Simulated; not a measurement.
# Bands of CsBr along high-symmetry lines

CsBr, cubic, space group Pm3̄m (No. 221), a = 4.286 Å. The plot shows bands taken from a PBEsol calculation with spin–orbit coupling by the program (a plane-wave cutoff of 420 eV and 5 × 5 × 5 k-points). Dots are the computed points. Zero is the top of the valence band.

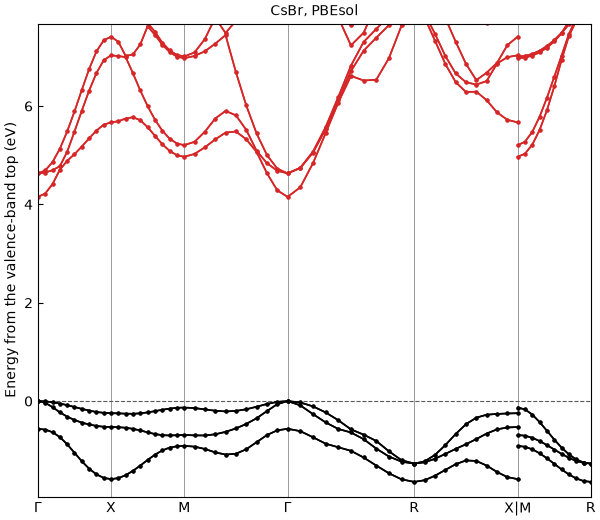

**Where on the path is the highest filled state?** At Γ.

**Where does the lowest empty state lie?** At Γ.

**Is the gap on this path direct, and how large is it?** Direct, 4.15 eV.

Gaps from PBEsol tend to fall short of measured ones, often by a third or more.

Measured cost: 45 s on 4 threads of Intel Xeon Platinum 8488C (Sapphire Rapids), shared host (SCF, optical response and bands, PBEsol, spin-orbit, CsBr, 2 atoms, k-mesh 5×5×5, cutoff 420 eV, dense mesh 8×8×8).
